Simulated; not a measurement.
# Sb_C in SiC (P6_3mc), charge 0, part 2 of 2

One charge state (0) of a substitutional impurity in SiC (P6_3mc), run in a cell of 108 host atoms with 1 C taken out and 1 Sb put in.

Plane-wave PAW DFT, r2SCAN; relaxation and single points of a defect supercell.

So far: Set-up; Relaxing the atoms, r2SCAN.

### 3. Levels and charges at this geometry

Level of this step: plane-wave PAW DFT, r2SCAN; single point of a neutral defect supercell on the structure relaxed with r2SCAN; PAW set soft_1.

The relaxed structure is kept and the sampling changed to a 2×2×2 shifted mesh. This run also reports how far each state near the gap is spread, and the spin density at the nuclei.

The sampling is now a 2×2×2 shifted mesh.

q0_M1.point/input.yaml

```yaml
crystal:
  checkpoint: "../q0_M1.relax.run"
  host: checkpoint
basis:
  ecutwfc: 500
  xc_grid: 2
hamiltonian:
  xc: r2scan
  pseudopotentials: { kind: paw, paw: { folder: soft_1 } }
kpoints:
  mp_grid: { grid: [2, 2, 2], shift: [0.5, 0.5, 0.5] }
magnetization:
  spin_polarized: true
  initial_magnetization: 1
  spin_locking: { lock_magnetization: hard }
scf:
  occupations: { method: fermi_dirac, width: 0.01 }
  max_iter: 80
output:
  forces: true
  eigenvalues: true
  charged_corrections:
    epsilon: [7.09, 7.09, 7.35]
    static_epsilon: [10.43, 10.43, 10.95]
    defect_position: [0.555556, 0.444444, 0.541528]
  eigenstates: { localisation: true }
  populations: true
  efg: {}
checkpoint:
  read: "../q0_M1.relax.run"
  write: "../q0_M1.point.run"
  compress: false
  write_wavefunctions: false
  write_every: 100000
```

Started as:

```console
dft run input.yaml --threads 4 --pin off --max-ram 15073MiB --backend cpu --events-out ev --progress --plain --runs-dir out
```

Numbers of over 12 decimals in the logs are rounded to 6 here.

The program printed:

```text
[...]
crystal.checkpoint: the structure is that of <dir>, a `relax` run, at its step 10: its result, under r2scan at a charge of 0 e; 108 atoms read, 0 with a starting moment; crystal.structure_sha256 for this input is
Sb: output.efg is read without spin–orbit coupling, which moves field gradients at and beside such atoms by some per cent and up to a factor of two; PAW files take it under magnetization.noncollinear and magnetization.spin_orbit
[...]
Crystal: 108 atoms, lattice volume = 1116.095 Å³
Basis set: ecut = 500 eV, 28399 PW (Γ), exchange–correlation on 144×144×240 points (8 copies of the dense FFT grid, shifted against one another)
Bands: 330, of which v1, the nominal top of the filled ones, is band 222 counted from 1 (221 counted from 0)
Symmetry: 1 space group operations
[...]
k-points: 4 of 8 (time reversal used)
[...]
Stability of the state it starts from, as read at its close in the collinear treatment: not read, because the mixer in use, unlike msr1, does not test its closes by its own steps (another_mixer); its run was given moments
Starting moments: Σ|m| = 1 μB on 108 of 108 sites; this step starts from the density that it was given
[...]
SCF iter  11: F=-54370.739810 eV  HF=-54370.739810 eV  |F-HF|=1.64e-9  |Δ(HF+E_count)|=  2.40e-10  Δρ=5.78e-7 (↑5.78e-7 ↓5.41e-7)  dr2=1.19e-8  dr2_τ=3.74e-11  dr2_m=1.82e-10  M=1.000 μB ∫|m|=1.117 μB  ethr=6.06e-12  ⟨swp⟩=3.2  Hψ=5754  notcnv=0
SCF 1 converged in 11 iterations: F = -54370.739810 eV  dr2 = 1.19e-8
[...]
this state was not tested for a lower state beside it, because the mixer in use, unlike msr1, does not test its closes by its own steps (another_mixer; see scf.mixing.algorithm and scf.lower_state_search)
SCF converged after 11 iterations
Magnetization: 1.0000 μB (222.0000 up, 221.0000 down)
Absolute magnetization: 1.1190 μB (∫|ρ↑−ρ↓|, with the PAW one-centre terms)
[...]
Per-site moments (μB) at R_I (Å): [(0.00160867, 0.776151), (0.0012665, 0.769552), (0.00443838, 0.774687), [... 105 left out ...]
Free energy (F): -54370.739810 eV
[...]
Internal energy: -54370.739803 eV  (E = F + TS)
E sigma→0 (E₀):  -54370.739807 eV
Entropy (-TS):   -0.000007 eV (-0.000 meV/atom)
Fermi energy:    12.153010 (↑ 12.181960, ↓ 11.208523) eV
[...]
--- Forces (eV/Å), atoms counted from 1 ---
  atom   1  Si    -0.01198727     0.00377239     0.01182661
  atom   2  Si    -0.01376241     0.00443706     0.04255513
  [... 8 atoms left out ...]
  atom  11  C     -0.14495233    -0.05216842    -0.10743478
  [... 11 atoms left out ...]
  atom  23  C     -0.05986084     0.05813276    -0.05452068
  [... 23 atoms left out ...]
  atom  47  C     -0.00950370     0.06016269    -0.00982378
  [... 3 atoms left out ...]
  atom  51  Si     0.02017650    -0.01320837    -0.03348732
  [... 1 atom left out ...]
  atom  53  Si     0.16390145     0.14914557     0.06719383
  [... 5 atoms left out ...]
  atom  59  Sb     0.01356408    -0.01265178     0.01304363
  [... 29 atoms left out ...]
  atom  89  Si     0.14735295    -0.07375584     0.03736265
  [... 5 atoms left out ...]
  atom  95  C     -0.05442086     0.00165447    -0.00894104
  [... 5 atoms left out ...]
  atom 101  Si    -0.05653774    -0.21706255     0.06331260
  [... 5 atoms left out ...]
  atom 107  C     -0.03437924     0.14695682    -0.11215610
  [... 1 atom left out ...]
  max |Σ_I F_I| component: 3.94e-2 eV/Å
--- PAW observables at the nuclei: V_zz in 10²¹ V/m², potentials from the cell's mean, atoms counted from 1 ---
  [... 20 lines on atoms farther from the defect left out ...]
  atom  11  C  V_zz =    -1.205269   η = 0.8340   by run symmetry: allowed
            electrostatic potential = -418.908326 V   contact ρ = 865.652338 e/Å³   contact ρ_s (e/Å³): all electrons +0.159530, valence +0.148173
  [... 22 lines on atoms farther from the defect left out ...]
  atom  23  C  V_zz =    -1.139331   η = 0.7452   by run symmetry: allowed
[...]
atom  47  C  V_zz =    -1.068942   η = 0.7336   by run symmetry: allowed
[...]
atom  51  Si V_zz =    +1.900025   η = 0.0204   by run symmetry: allowed
[...]
atom  53  Si V_zz =    +1.283713   η = 0.1703   by run symmetry: allowed
[...]
atom  59  Sb V_zz =    -0.788539   η = 0.7780   by run symmetry: allowed
[...]
atom  89  Si V_zz =    +0.993294   η = 0.0408   by run symmetry: allowed
[...]
atom  95  C  V_zz =    -1.069871   η = 0.7180   by run symmetry: allowed
[...]
atom 101  Si V_zz =    +1.286453   η = 0.1819   by run symmetry: allowed
[...]
atom 107  C  V_zz =    -1.207035   η = 0.8364   by run symmetry: allowed
[...]
--- Band table (eV; the first three rows and the last of 8) ---
[...]
[... further k-points left out ...]
--- Löwdin populations: 108 sites ---
  site symbol       q [e]    m [muB]
     0     Si      2.9339     0.0082
     1     Si      2.9315     0.0032
  [... 8 atoms left out ...]
    10      C      4.9775     0.0064
  [... 11 atoms left out ...]
    22      C      4.9775     0.0074
  [... 23 atoms left out ...]
    46      C      4.9779     0.0074
  [... 3 atoms left out ...]
    50     Si      3.1925     0.0785
  [... 1 atom left out ...]
    52     Si      3.2021     0.0500
  [... 5 atoms left out ...]
    58     Sb     14.6649     0.0185
  [... 29 atoms left out ...]
    88     Si      3.2047     0.0398
  [... 5 atoms left out ...]
    94      C      4.9778     0.0073
  [... 5 atoms left out ...]
   100     Si      3.2023     0.0507
  [... 5 atoms left out ...]
   106      C      4.9775     0.0064
  [... 1 atom left out ...]
  spilling = 0.010387 (of n_electrons = 443.000000)
```

Elapsed: 8.2 min, on 4 threads of Arm Neoverse V1, shared host; peak memory 9.2 GiB; 32 min of CPU time.

Under r2SCAN at a 2×2×2 shifted mesh the largest force component on this structure is 0.25 eV/Å, so it isn't at rest in these settings.

States next to the filling edge at the first k-point, on the run's own zero (eigenstates.tsv). The participation number counts the atoms that a state is spread over, of 108; bands count from 0.

```csv
spin,band,energy (eV),occupation,participation,largest share on,share
down,215,9.050,1.00,69.3,C12,0.03
down,216,9.168,1.00,64.1,C43,0.04
down,217,9.259,1.00,72.2,C31,0.03
down,218,9.420,1.00,32.6,Sb59,0.12
down,219,9.702,1.00,19.7,Sb59,0.16
down,220,9.865,1.00,14.3,Sb59,0.19
down,221,12.311,0.00,70.8,Si51,0.04
down,222,12.504,0.00,85.5,Si88,0.02
down,223,12.671,0.00,78.0,Si76,0.02
down,224,12.847,0.00,86.1,Si75,0.02
down,225,13.030,0.00,101.8,Si101,0.02
up,216,9.159,1.00,64.1,C43,0.04
up,217,9.249,1.00,72.1,C31,0.03
up,218,9.405,1.00,34.5,Sb59,0.11
up,219,9.687,1.00,20.3,Sb59,0.16
up,220,9.847,1.00,14.6,Sb59,0.18
up,221,12.086,1.00,55.3,Si51,0.06
up,222,12.484,0.00,92.0,Si88,0.02
up,223,12.629,0.00,69.2,Si76,0.03
up,224,12.797,0.00,92.6,Si75,0.02
up,225,12.976,0.00,95.8,Si101,0.02
up,226,13.337,0.00,40.6,Si51,0.09
```

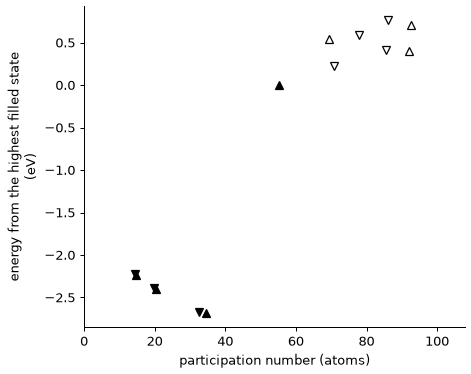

States next to the filling edge at the first k-point: energy against spread. Filled marks are occupied, open marks empty; triangles up and down are the spins.

Under r2SCAN at the first k-point of a 2×2×2 shifted mesh, the highest filled state is spin up, spread over 55 of 108 atoms, and the lowest empty one, 0.23 eV above it, is spin down, spread over 71 of 108 atoms.

Valence electrons by atom (Löwdin), nearest atoms first, with the excess over far atoms of the same element, which can also hold differences between inequivalent host sites (the log counts sites from 0):

```csv
atom,distance from the centre (Å),electrons,excess
Sb59,0.06,14.665,-
Si89,2.25,3.205,0.265
Si53,2.30,3.202,0.262
Si101,2.31,3.202,0.262
Si51,2.36,3.193,0.253
C95,3.12,4.978,-0.004
C47,3.13,4.978,-0.004
C11,3.14,4.978,-0.005
```

The atoms' spheres hold 0.23 of the 1 μB, none over 0.02 μB.

Isotropic hyperfine couplings from the contact spin densities (Fermi contact term with core polarisation, no dipolar part), the largest:

```csv
atom,isotope,distance from the centre (Å),contact spin density (e/Å³),A (MHz)
Sb59,121Sb,0.06,4.49,715.9
Si51,29Si,2.36,0.305,-40.2
C105,13C,4.35,0.212,35.3
C9,13C,4.35,0.211,35.1
C71,13C,3.14,0.189,31.5
C23,13C,3.14,0.186,31.0
C81,13C,4.36,0.182,30.2
Si50,29Si,3.16,0.223,-29.4
C107,13C,3.14,0.160,26.6
C11,13C,3.14,0.160,26.6
```

From the caveats of place-levels on the r2SCAN run of this state at a 2×2×2 shifted mesh, each cut to its opening words:

- charge 0 (1 μB): its sublattices stand up to 0.0453 Å off the host's, which by the two runs' forces adds about +0.02 eV to its energy against the host's, and moves the band [...]
- charge 0 (1 μB): flagged: stability check not made

### 4. Summary of results

| Item | Value |
| --- | --- |
| charge | 0 |
| total moment | 1.00 μB, locked in the input |
| energy gained in the first finished relaxation of this state as set up | 17.92 eV, from the randomly displaced start |
| largest displacement from the ideal sites | 0.48 Å |
| neighbours of Sb59 | Si 2.30, Si 2.31, Si 2.31, Si 2.32, C 3.11, C 3.12, C 3.13, C 3.14, C 3.14, C 3.15, C 3.16, C 3.16, C 3.16 Å |
| move of Sb59 off its site | 0.06 Å |
| highest filled state at the first k-point | spin up, spread over 55 of 108 atoms |
| lowest empty state at the first k-point | 0.23 eV above it, spin down, spread over 71 of 108 atoms |

At charge 0 the cell relaxes by 17.92 eV from its start (a figure that depends in part on that start) in its first finished relaxation; after the last one (r2SCAN) atoms stand up to 0.48 Å from the ideal sites; at the first k-point the highest filled state is spread over 55 of 108 atoms and the lowest empty one lies 0.23 eV above it. place-levels (r2SCAN) holds charge 0 at 1 μB, and puts (+1/0) at 2.31 eV and (0/−1) at 2.49 eV (with band filling) above the valence top, with a gap of 2.37 eV. The energy fell by 17.920 eV from the randomly displaced start; against the sites as typed, Si51 ends farthest off, by 0.48 Å, once the mean shift is taken out. Under r2SCAN the spin or a carrier reads as spread out; as far as it is, those hyperfine couplings shrink as the cell grows and aren't those of a centre alone. Limits: r2SCAN makes the gap too small and tends to spread out bound carriers; spin–orbit coupling, which can matter with heavy atoms, is left out; force components of up to 0.25 eV/Å remain in a run at the final settings.

[Logs are printed without paths, hosts, clocks, repeated set-up lines and the standing remarks that a program may print on its own settings, such as how far it seeks lower states.]

[Hosts, paths, dates, database ids (printed as entryN), source tags and the programs' standing remarks are cut or masked in the printed files.]

[A defect's name tells the site on which it was built; relaxed atoms can leave that site.]

[For some hosts the program warned that the k-mesh of the response run may be too coarse for force constants and the static dielectric constant; such warnings are not shown here.]
